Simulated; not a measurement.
# Charge state 0 of V_F in LiF (Fm-3m)

How does the lattice of LiF (Fm-3m) respond to V_F at charge 0, and which states lie at the filling edge? The model is a cell of 32 host atoms with 1 F taken out.

Program: an electronic-structure code. Level of theory: plane-wave PAW DFT, PBEsol; relaxation and single points of a defect supercell. Results are calculated unless marked as measured.

**1. Starting point**

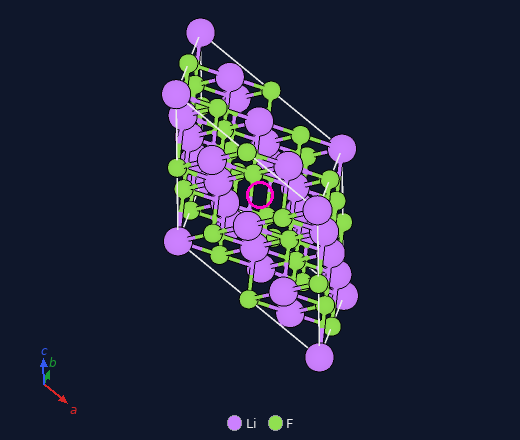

Start, viewed slightly off an axis; lithium purple, fluorine green. A ring marks the centre wherever it is empty. Some periodic images of atoms are drawn too.

The cell holds 31 atoms: 16 Li and 15 F. Its edges and angles: a = 6.940 Å, b = 6.940 Å, c = 6.940 Å, α = 109.5°, β = 109.5°, γ = 109.5°. It derives from LiF (space group Fm-3m). Nearest the centre at fractional (0.500, 0.500, 0.500): Li7 at 2.00 Å, Li6 at 2.00 Å, Li12 at 2.00 Å, Li10 at 2.00 Å, Li16 at 2.00 Å, Li15 at 2.00 Å, F30 at 2.83 Å, F31 at 2.83 Å.

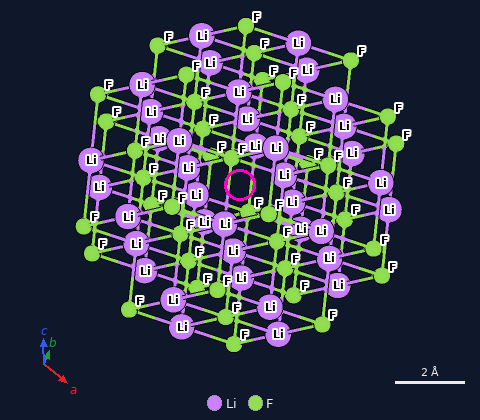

The atoms within 5 Å of the centre. A ring marks the centre wherever it is empty.

The host's dielectric constants go in as inputs: 2.09 for the electrons alone, 9.46 with the ions, from a response run on this crystal (DFPT, PBEsol) at that run's own cell.

The cell's shortest repeat is 6.9 Å.

The total moment is held at 1 μB.

**2. Relaxation, PBEsol**

Random displacements of about 0.05 Å break the site symmetry at the start, so that the relaxation can reach a distorted minimum if there is one. Forces are taken at one point at (¼, ¼, ¼). The electron count is odd, so at least one spin is unpaired; this run locks the moment at 1 μB.

Contents of q0_M1.relax/input.yaml:

```yaml
crystal:
  lattice:
    - [-4.0065877, 4.0065877, 4.0065877]
    - [4.0065877, -4.0065877, 4.0065877]
    - [4.0065877, 4.0065877, -4.0065877]
  atoms:
    - { symbol: Li, position: [0.0, 0.0, 0.0] }
    - { symbol: Li, position: [0.0, 0.25, 0.75] }
    - { symbol: Li, position: [0.0, 0.5, 0.5] }
    - { symbol: Li, position: [0.0, 0.75, 0.25] }
    - { symbol: Li, position: [0.25, 0.0, 0.75] }
    - { symbol: Li, position: [0.25, 0.25, 0.5] }
    - { symbol: Li, position: [0.25, 0.5, 0.25] }
    - { symbol: Li, position: [0.25, 0.75, 0.0] }
    - { symbol: Li, position: [0.5, 0.0, 0.5] }
    - { symbol: Li, position: [0.5, 0.25, 0.25] }
    - { symbol: Li, position: [0.5, 0.5, 0.0] }
    - { symbol: Li, position: [0.5, 0.75, 0.75] }
    - { symbol: Li, position: [0.75, 0.0, 0.25] }
    - { symbol: Li, position: [0.75, 0.25, 0.0] }
    - { symbol: Li, position: [0.75, 0.5, 0.75] }
    - { symbol: Li, position: [0.75, 0.75, 0.5] }
    - { symbol: F, position: [0.0, 0.0, 0.5] }
    - { symbol: F, position: [0.0, 0.25, 0.25] }
    - { symbol: F, position: [0.0, 0.5, 0.0] }
    - { symbol: F, position: [0.0, 0.75, 0.75] }
    - { symbol: F, position: [0.25, 0.0, 0.25] }
    - { symbol: F, position: [0.25, 0.25, 0.0] }
    - { symbol: F, position: [0.25, 0.5, 0.75] }
    - { symbol: F, position: [0.25, 0.75, 0.5] }
    - { symbol: F, position: [0.5, 0.0, 0.0] }
    - { symbol: F, position: [0.5, 0.25, 0.75] }
    - { symbol: F, position: [0.5, 0.5, 0.5] }
    - { symbol: F, position: [0.5, 0.75, 0.25] }
    - { symbol: F, position: [0.75, 0.0, 0.75] }
    - { symbol: F, position: [0.75, 0.25, 0.5] }
    - { symbol: F, position: [0.75, 0.5, 0.25] }
    - { symbol: F, position: [0.75, 0.75, 0.0] }
  supercell: [1, 1, 1]
  defects: [{ vacancy: 26 }]
basis:
  ecutwfc: 420
  xc_grid: 2
hamiltonian:
  xc: pbesol
  pseudopotentials: { kind: paw, paw: { folder: soft_1 }, xc_functional: pbe }
kpoints:
  mp_grid: { grid: [1, 1, 1], shift: [0.25, 0.25, 0.25] }
magnetization:
  spin_polarized: true
  initial_magnetization: 1
  spin_locking: { lock_magnetization: hard }
scf:
  occupations: { method: fixed }
  max_iter: 100
output:
  forces: true
  charged_corrections: { epsilon: 2.09, static_epsilon: 9.46 }
relax:
  f_tol: 0.02
  max_steps: 80
  random_displacement: { amplitude: 0.05, seed: 9668 }
checkpoint:
  write: "../q0_M1.relax.run"
  compress: false
  write_wavefunctions: true
  write_every: 100000
```

Launch:

```sh
dft run input.yaml --threads 4 --pin off --max-ram 7536MiB --backend cpu --events-out ev --progress --plain --runs-dir out
```

Numbers of over 12 decimals in the logs are rounded to 6 here.

Output:

```text
[... repeated set-up lines and file paths are left out, and long positions are rounded to six places ...]
Engine: dft, aarch64-unknown-linux-gnu
Pseudopotentials: kind: paw
Pseudopotential: Li, paw, valence charge 3, recommended cutoff 420 eV (normal), soft_1/Li.paw
Pseudopotential: F, paw, valence charge 7, recommended cutoff 420 eV (normal), soft_1/F.paw
Functional definition: PBEsol
  exchange = pbesol_x
  correlation = pbesol_c
Crystal: 31 atoms, lattice volume = 257.267 Å³
Basis set: ecut = 420 eV, 5017 PW (Γ), exchange–correlation on 96×96×96 points (8 copies of the dense FFT grid, shifted against one another)
Bands: 108, of which v1, the nominal top of the filled ones, is band 77 counted from 1 (76 counted from 0)
Symmetry: 1 space group operations
k-points: 1
Non-local potential: Li, projectors of the file, l = 0: 3, l = 1: 2, l = 2: 1
Non-local potential: F, projectors of the file, l = 0: 2, l = 1: 2, l = 2: 1
PAW form: soft (Blöchl's): semilocal exchange-correlation on the pseudo side does not see the compensation charge
PAW frozen core: F, regenerated for the run's functional, and the local potential with it (the file was generated under x = pbe(κ = 0.804, μ = 0.219515), c = pbe(β = 0.066725))
PAW one-centre angular grid: Li, 110 points (default); XC on 64 Gauss nodes
PAW one-centre angular grid: F, 110 points (default); XC on 64 Gauss nodes
Initial density: superposition of atomic densities (chi_scale 0.1, normalization cell, long waves kept (reshape's long-wave potential 0.24 eV rms))
Starting moments: Σ|m| = 1 μB on 31 of 31 sites
Initial wavefunctions: pseudopotential atomic-orbital guess
Functional: x = pbesol(κ = 0.804, μ = 0.123457), c = pbesol(β = 0.046)
SCF iter   1: F=—  HF=-15299.285162 eV  |F-HF|=—  |Δ(HF+E_count)|=         —  Δρ=3.63e-2 (↑3.32e-2 ↓3.63e-2)  dr2=7.68e0  dr2_m=1.15e-1  M=1.000 μB ∫|m|=1.016 μB  β_m=0.30  ethr=3.10e-3  ⟨swp⟩=4.0  Hψ=708  notcnv=0  defer=56
preconditioner: auto → Resta (q_TF=auto, 2.502 Å⁻¹)  ε∞=2.8  [insulator: Δε(μ)=4.099 eV  Ē_g=19.144 eV  n_scr=78 (ndim 8)  ℏωp=25.5 eV  f_vac=0.000  ε∞_Penn≈2.8]
spin=Collinear: Resta preconditioning applied to the charge; magnetization (m = ρ↑ − ρ↓) channel mixes plain (no charge-response kernel on spin).
SCF iter   2: F=—  HF=-15299.285154 eV  |F-HF|=—  |Δ(HF+E_count)|=   7.26e-6  Δρ=2.36e-2 (↑2.03e-2 ↓2.36e-2)  dr2=2.96e0  dr2_m=6.20e-2  M=1.000 μB ∫|m|=1.019 μB  β_m=0.50  ethr=3.10e-3  ⟨swp⟩=3.0  Hψ=321  notcnv=0  defer=56
SCF iter   3: F=—  HF=-15300.128229 eV  |F-HF|=—  |Δ(HF+E_count)|=   8.43e-1  Δρ=8.12e-3 (↑7.23e-3 ↓8.12e-3)  dr2=4.24e-1  dr2_m=5.93e-3  M=1.000 μB ∫|m|=1.022 μB  β_m=0.61  ethr=1.93e-3  ⟨swp⟩=3.0  Hψ=249  notcnv=0  defer=56
SCF iter   4: F=—  HF=-15300.171886 eV  |F-HF|=—  |Δ(HF+E_count)|=   4.37e-2  Δρ=1.31e-3 (↑1.11e-3 ↓1.31e-3)  dr2=8.15e-3  dr2_m=2.63e-4  M=1.000 μB ∫|m|=1.013 μB  β_m=0.80  ethr=2.77e-4  ⟨swp⟩=3.5  Hψ=324  notcnv=0  defer=57
SCF iter   5: F=—  HF=-15300.196818 eV  |F-HF|=—  |Δ(HF+E_count)|=   2.49e-2  Δρ=3.82e-4 (↑3.78e-4 ↓3.82e-4)  dr2=8.52e-4  dr2_m=3.63e-6  M=1.000 μB ∫|m|=1.011 μB  β_m=0.72  ethr=5.33e-6  ⟨swp⟩=3.5  Hψ=321  notcnv=0  defer=59
SCF iter   6: F=—  HF=-15300.196374 eV  |F-HF|=—  |Δ(HF+E_count)|=   4.45e-4  Δρ=1.26e-4 (↑1.24e-4 ↓1.26e-4)  dr2=9.73e-5  dr2_m=8.64e-7  M=1.000 μB ∫|m|=1.011 μB  β_m=0.68  ethr=5.57e-7  ⟨swp⟩=2.5  Hψ=324  notcnv=0  defer=59
SCF iter   7: F=—  HF=-15300.196353 eV  |F-HF|=—  |Δ(HF+E_count)|=   2.12e-5  Δρ=2.56e-5 (↑2.56e-5 ↓2.30e-5)  dr2=5.53e-6  dr2_m=1.41e-7  M=1.000 μB ∫|m|=1.011 μB  β_m=0.84  ethr=6.54e-9  ⟨swp⟩=2.0  Hψ=658  notcnv=0
SCF iter   8: F=-15300.196355 eV  HF=-15300.196355 eV  |F-HF|=7.83e-8  |Δ(HF+E_count)|=   2.24e-6  Δρ=5.82e-6 (↑5.82e-6 ↓5.37e-6)  dr2=2.97e-7  dr2_m=3.15e-9  M=1.000 μB ∫|m|=1.011 μB  ethr=3.62e-9  ⟨swp⟩=3.0  Hψ=397  notcnv=0
SCF 1 converged in 8 iterations: F = -15300.196355 eV  dr2 = 2.97e-7
  greatest PAW one-centre occupation: 1.000 electrons in one spin orbital (limit 2), on the Li atom at site 12 (counted from 0), in its partial waves of l = 0
relax step   1: F+E_penalty+E_count = -15300.19635484 eV  Δ(F+E_penalty+E_count) = +0.000e0 eV  max|allowed force component| = 3.237e-1 eV/Å  Δτ_max = 0.0000 Å  (8 SCF iters, dr2 threshold 1.00e-5 eV, accepted)
[... the SCF cycles and remarks between the steps are left out from here to the last step ...]
relax step   2: F+E_penalty+E_count = -15300.29397256 eV  Δ(F+E_penalty+E_count) = -9.762e-2 eV  max|allowed force component| = 2.464e-1 eV/Å  Δτ_max = 0.0388 Å  (6 SCF iters, dr2 threshold 6.55e-6 eV, accepted)
relax step   3: F+E_penalty+E_count = -15300.38749019 eV  Δ(F+E_penalty+E_count) = -9.352e-2 eV  max|allowed force component| = 1.163e-2 eV/Å  Δτ_max = 0.0589 Å  (6 SCF iters, dr2 threshold 3.80e-6 eV, accepted)
iter 1 solved again at ethr=3.92e-10 eV; its pass at ethr=3.10e-3 eV (dr2=6.00e-7 eV) is discarded
SCF iter   1: F=—  HF=-15300.387490 eV  |F-HF|=—  |Δ(HF+E_count)|=         —  Δρ=9.79e-6 (↑9.41e-6 ↓9.79e-6)  dr2=5.98e-7  dr2_m=3.68e-9  M=1.000 μB ∫|m|=1.011 μB  β_m=0.30  ethr=3.92e-10  ⟨swp⟩=1.0  Hψ=547  notcnv=0  defer=52
SCF iter   2: F=—  HF=-15300.387490 eV  |F-HF|=—  |Δ(HF+E_count)|=   4.74e-8  Δρ=4.90e-6 (↑4.63e-6 ↓4.90e-6)  dr2=1.91e-7  dr2_m=2.10e-9  M=1.000 μB ∫|m|=1.011 μB  β_m=0.44  ethr=3.91e-10  ⟨swp⟩=3.0  Hψ=315  notcnv=0  defer=52
iter 3 did not close the SCF: its close was put off for a magnetic moment that had not settled (scf_convergence_deferred on its scf_iter line)
SCF iter   3: F=-15300.387490 eV  HF=-15300.387490 eV  |F-HF|=1.45e-8  |Δ(HF+E_count)|=   4.34e-8  Δρ=2.06e-6 (↑2.02e-6 ↓2.06e-6)  dr2=4.74e-8  dr2_m=4.68e-10  M=1.000 μB ∫|m|=1.011 μB  β_m=0.72  ethr=6.54e-11  ⟨swp⟩=3.0  Hψ=468  notcnv=0
SCF iter   4: F=-15300.387490 eV  HF=-15300.387490 eV  |F-HF|=3.26e-10  |Δ(HF+E_count)|=   2.13e-8  Δρ=3.10e-7 (↑3.01e-7 ↓3.10e-7)  dr2=6.31e-10  dr2_m=1.18e-11  M=1.000 μB ∫|m|=1.011 μB  ethr=3.10e-11  ⟨swp⟩=1.0  Hψ=479  notcnv=0
SCF 4 converged in 4 iterations: F = -15300.387490 eV  dr2 = 6.31e-10
relax step   4: F+E_penalty+E_count = -15300.38749043 eV  Δ(F+E_penalty+E_count) = -2.372e-7 eV  max|allowed force component| = 1.156e-2 eV/Å  Δτ_max = 0.0000 Å  (4 SCF iters, accepted)
NSCF: frozen V_eff on 1 k-points
the band table was solved once a step of the walk had ended and its energy, with any forces and stress, was formed, with the checks that follow a solve (1148 applications of the Hamiltonian). They found nothing against the state; [...]
SCF converged after 4 iterations
Magnetization: 1.0000 μB (77.0000 up, 76.0000 down)
Absolute magnetization: 1.0106 μB (∫|ρ↑−ρ↓|, with the PAW one-centre terms)
Spin contamination: 0.0009 ħ² per cell (⟨S²⟩ above its minimum at these occupations)
Per-site moments (μB) at R_I (Å): [(0.000324954, 0.825319), (0.000822593, 0.822742), (0.000326631, 0.825862), [... 28 left out ...]
Free energy (F): -15300.387490 eV
Harris-Foulkes:  -15300.387490 eV  (|F-HF|=3.26e-10)
Internal energy: -15300.387490 eV  (E = F + TS)
E sigma→0 (E₀):  -15300.387490 eV
Fermi energy:    6.623026 (↑ 6.623026, ↓ 0.544433) eV
--- Per-component energies (eV) ---
  E_band       = -1867.117174
  E_kinetic    = 3252.529997
  E_local      = -10341.104621  (includes V_loc(G=0)·N_el)
  E_nonlocal   = 1002.587293
  E_hartree    = 3625.612816
  E_xc         = -1296.776466
  E_vxc        = -1675.359145  (∫ρ·V_xc dr)
  E_paw        = -3336.081535  (= ΣΔE_a)
  E_vpaw       = -1357.010137  (= ΣTr[D̂ρ^β])
  E_aug_tail   = 0.014990  (compensation charges beyond the density's cutoff)
  E_ewald      = -8207.806604
  E_core_change = 0.636640  (= ΣΔE_core)
  E_smearing   = -0.000000  (= −TS)
  E_closure    = 0.000000  (closes the sum)
  Σ components = -15300.387490   (vs F -15300.387490, Δ=0.00e0)
--- Forces (eV/Å), atoms counted from 1 ---
  atom   1  Li     0.00095561    -0.00620769    -0.00427876
  atom   2  Li     0.00031036    -0.00242901     0.00071962
  atom   3  Li     0.00438526    -0.00291347     0.00031963
  atom   4  Li    -0.00314547    -0.00452578    -0.00046916
  atom   5  Li    -0.00108391    -0.00322257    -0.00100598
  atom   6  Li     0.00039736    -0.00004319    -0.01140951
  atom   7  Li     0.00042434    -0.01135530     0.00299354
  atom   8  Li     0.00328321     0.00036855    -0.00195436
  atom   9  Li     0.00455616    -0.00228539     0.00098555
  atom  10  Li    -0.01072719    -0.00438202    -0.00024108
  atom  11  Li    -0.00150354    -0.00263839     0.00195599
  atom  12  Li     0.01155961    -0.00014421     0.00314485
  atom  13  Li     0.00042973    -0.00068066    -0.00613497
  atom  14  Li     0.00188905    -0.00380444     0.00298773
  atom  15  Li    -0.00300590     0.00450142     0.00070038
  atom  16  Li    -0.00294958    -0.00009010     0.00981844
  atom  17  F      0.00144871     0.00450405     0.00099903
  atom  18  F      0.00079500     0.00559817     0.00497832
  atom  19  F     -0.00022067     0.00179010     0.00070122
  atom  20  F     -0.00287233     0.00203967     0.00049781
  atom  21  F      0.00258616     0.00248325     0.00367572
  atom  22  F      0.00113809     0.00460204     0.00154316
  atom  23  F     -0.00430177     0.00215682     0.00266363
  atom  24  F     -0.00399715     0.00543578    -0.00245725
  atom  25  F     -0.00191355     0.00324039     0.00263309
  atom  26  F     -0.00035763     0.00081905     0.00102377
  atom  27  F     -0.00095965     0.00293967    -0.00484389
  atom  28  F     -0.00301314     0.00150190    -0.00498748
  atom  29  F      0.00624006     0.00195155    -0.00092553
  atom  30  F      0.00050437     0.00062223    -0.00150382
  atom  31  F     -0.00085204     0.00016526    -0.00211835
  max |Σ_I F_I| component: 1.14e-5 eV/Å
--- Band table (eV) ---
  k-point 0 ↑: bands = ["-39.4522", "-39.4519", "-39.4513", "-39.4339", [... 100 left out ...] "18.2700", "18.2711", "18.2723", "18.6135"]
  k-point 0 ↓: bands = ["-39.4474", "-39.4470", "-39.4464", "-39.4159", [... 100 left out ...] "18.4435", "18.4448", "18.4455", "18.6876"]
--- Relaxed structure (4 steps of the walk, 4 accepted, 0 SCFs on fresh bases) ---
  F+E_penalty+E_count = -15300.38749043 eV   max|allowed force component| = 1.156e-2 eV/Å
  atoms:
    - { symbol: Li, position: [-0.000499, 0.001263, -0.000125] }
    - { symbol: Li, position: [-0.000943, 0.251125, 0.749715] }
    - { symbol: Li, position: [-0.000931, 0.501032, 0.499645] }
    - { symbol: Li, position: [-0.000768, 0.751328, 0.250044] }
    - { symbol: Li, position: [0.249225, 0.001306, 0.749862] }
    - { symbol: Li, position: [0.244319, 0.246308, 0.499775] }
    - { symbol: Li, position: [0.244019, 0.501027, 0.244750] }
    - { symbol: Li, position: [0.249091, 0.751120, -0.000452] }
    - { symbol: Li, position: [0.499129, 0.000943, 0.499532] }
    - { symbol: Li, position: [0.499380, 0.246390, 0.245180] }
    - { symbol: Li, position: [0.499149, 0.501225, -4.642630563078546e-6] }
    - { symbol: Li, position: [0.498971, 0.755867, 0.754545] }
    - { symbol: Li, position: [0.749308, 0.001315, 0.249604] }
    - { symbol: Li, position: [0.748987, 0.250936, -0.000344] }
    - { symbol: Li, position: [0.754163, 0.501324, 0.755062] }
    - { symbol: Li, position: [0.753992, 0.756244, 0.499896] }
    - { symbol: F, position: [-0.001038, 0.001187, 0.499567] }
    - { symbol: F, position: [-0.003094, 0.250094, 0.248548] }
    - { symbol: F, position: [-0.001007, 0.501156, -0.000310] }
    - { symbol: F, position: [0.000846, 0.752189, 0.750639] }
    - { symbol: F, position: [0.247996, -0.000836, 0.248643] }
    - { symbol: F, position: [0.247980, 0.250213, -0.002293] }
    - { symbol: F, position: [0.247937, 0.501204, 0.750638] }
    - { symbol: F, position: [0.248019, 0.752249, 0.499657] }
    - { symbol: F, position: [0.498845, 0.001135, -0.000434] }
    - { symbol: F, position: [0.498997, 0.250251, 0.750635] }
    - { symbol: F, position: [0.499076, 0.752239, 0.248647] }
    - { symbol: F, position: [0.750038, 0.003246, 0.750625] }
    - { symbol: F, position: [0.749972, 0.250113, 0.499457] }
    - { symbol: F, position: [0.749993, 0.501190, 0.248755] }
    - { symbol: F, position: [0.750023, 0.752203, 0.001584] }
```

It took 9.4 s on 4 threads of Arm Neoverse V1, shared host; peak memory 0.6 GiB; 35 s of CPU time.

Step by step:

```csv
step,energy less that of the first step (eV),largest force component (eV/Å)
1,0.0000,0.3237
2,-0.0976,0.2464
3,-0.1911,0.0116
4,-0.1911,0.0116
```

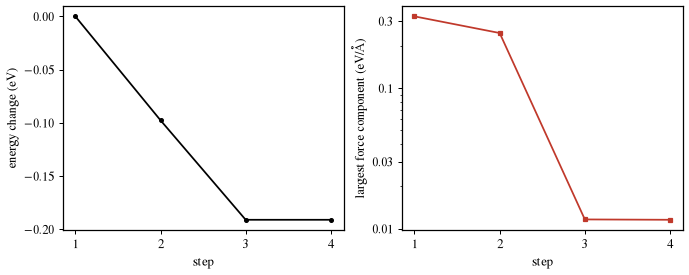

Energy and largest force along the relaxation.

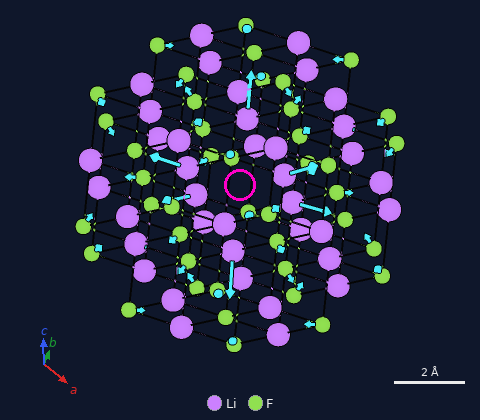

Displacements in the relaxation from the typed sites near the centre, exaggerated, the mean shift taken out; the longest in the cell stands for 0.04 Å. A ring marks the centre wherever it is empty.

The atoms that moved most (Å, from the sites as typed, ahead of the random displacement, the mean shift of all atoms taken out):

```csv
atom,dx,dy,dz,length
Li15,0.002,0.041,0.000,0.041
Li7,0.000,-0.039,-0.001,0.040
Li16,0.001,0.000,0.039,0.039
Li6,0.000,0.001,-0.039,0.039
Li10,-0.039,0.002,0.000,0.039
Li12,0.039,0.000,-0.001,0.039
F18,0.000,-0.009,-0.008,0.012
F27,0.000,-0.008,0.009,0.012
```

The relaxed structure:

```xyz
31
Lattice="-4.0066 4.0066 4.0066 4.0066 -4.0066 4.0066 4.0066 4.0066 -4.0066" Properties=species:S:1:pos:R:3 pbc="T T T"
Li    0.0066   -0.0076    0.0036
Li    4.0137    1.9939   -2.0014
Li    4.0130   -0.0093    0.0018
Li    4.0152   -2.0115    2.0054
Li    2.0111    3.9977   -2.0006
Li    2.0104    1.9944   -0.0367
Li    2.0103   -0.0491    2.0045
Li    2.0096   -2.0132    4.0092
Li    0.0054    3.9974    0.0022
Li   -0.0313    1.9960    2.0057
Li    0.0083   -0.0083    4.0081
Li    4.0524    1.9939    2.0045
Li   -1.9968    3.9970    2.0074
Li   -1.9969    1.9941    4.0077
Li    2.0122    4.0382    2.0050
Li    2.0119    1.9939    4.0480
F     2.0105    1.9926   -2.0010
F     2.0102   -0.0186   -0.0062
F     2.0107   -2.0132    2.0051
F     6.0178   -0.0028    0.0096
F    -0.0008    1.9932   -0.0059
F    -0.0002   -0.0181    2.0052
F     4.0222    1.9928   -0.0060
F     4.0222   -0.0183    2.0057
F    -1.9959    1.9924    2.0050
F     2.0109    4.0041   -0.0056
F     2.0105   -0.0181    4.0173
F     0.0154    5.9995    0.0107
F    -0.0016    4.0038    2.0058
F    -0.0002    1.9935    4.0163
F     0.0151   -0.0024    6.0125
```

The largest force component ends at 0.0116 eV/Å, within the tolerance of 0.02 eV/Å. The energy fell by 0.19 eV, counted from the randomly displaced start.

Neighbours of the ideal centre at the end:

```csv
atom,distance (Å)
Li10,2.035
Li15,2.035
Li6,2.040
Li16,2.045
Li12,2.049
Li7,2.052
F29,2.832
F26,2.835
F21,2.838
F20,2.838
F30,2.840
F31,2.842
F22,2.846
F23,2.848
F18,2.851
F28,2.852
```

[end of part 1 of 2]

[Logs are printed without paths, hosts, clocks, repeated set-up lines and the standing remarks that a program may print on its own settings, such as how far it seeks lower states.]

[Hosts, paths, dates, database ids (printed as entryN), source tags and the programs' standing remarks are cut or masked in the printed files.]

[A defect's name tells the site on which it was built; relaxed atoms can leave that site.]

[For some hosts the program warned that the k-mesh of the response run may be too coarse for force constants and the static dielectric constant; such warnings are not shown here.]
